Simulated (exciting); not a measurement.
# The Mg K edge of Mg₃ZnO₄, electron and core hole interacting

Mg₃ZnO₄ in the trigonal space group R3̄m, with a = 3.026 Å and c = 29.568 Å. The absorbing Mg atom has six O at 2.12 to 2.14 Å as nearest neighbours. The Mg K edge comes from the Bethe–Salpeter equation on LDA bands in exciting, an all-electron program, with 28 empty bands on 3 × 3 × 3 k-points and a Lorentzian half width of 0.45 eV. The legend names which part of the interaction between the excited electron and the core hole is kept.

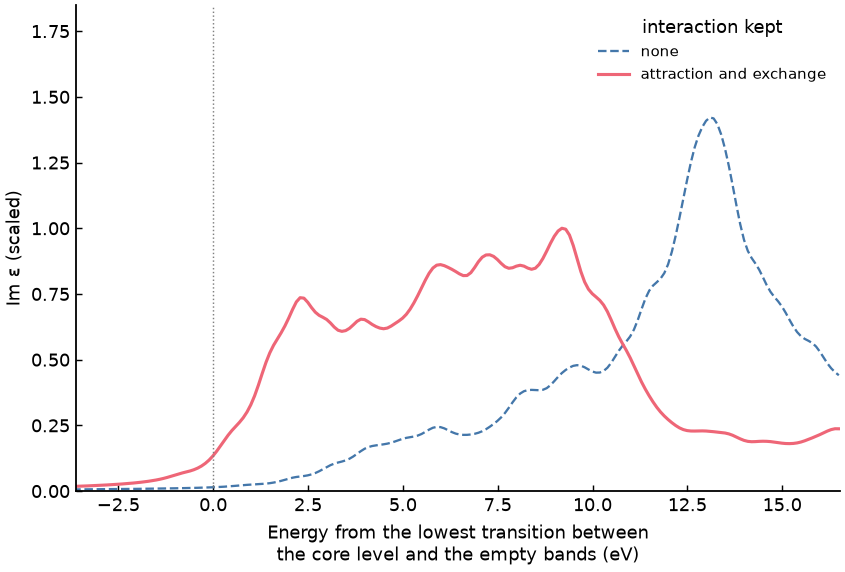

In the range drawn the curve without any interaction is highest at 13.1 eV, the one with the full interaction at 9.2 eV. Of the absorption drawn, the part below 3 eV rises from 2 to 18 %: the attraction between the electron and the hole moves weight down. The first bright line lies 0.9 eV below the plot's zero: there the electron is bound to the core hole, though the broadening merges the line with its neighbours. On 27 k-points such energies aren't converged. Small wiggles at higher energy come partly from the coarse mesh. The crystal has two inequivalent Mg sites; this is one of them. The structure is taken as given: this run doesn't tell whether it is the form that the compound takes at room conditions.

Values given without a source come from calculations.

Run times and hardware (exciting, LDA, LAPW, Mg3ZnO4, 8 atoms, k-mesh 3×3×3), on shared hosts:

| run | empty bands | hardware | wall time |
| --- | --- | --- | --- |
| SCF | – | 4 MPI ranks of Intel Xeon at 2.70GHz | 2.4 min |
| core-level BSE, from stored matrix elements | 28 | 4 MPI ranks of Intel Xeon at 2.70GHz | 15 min |
| independent-particle core spectrum, from stored matrix elements | 28 | 4 threads of Intel Xeon at 2.70GHz | 4.5 s |

Each time is that of one step. Some steps read the files of earlier runs, which need not all be listed here.
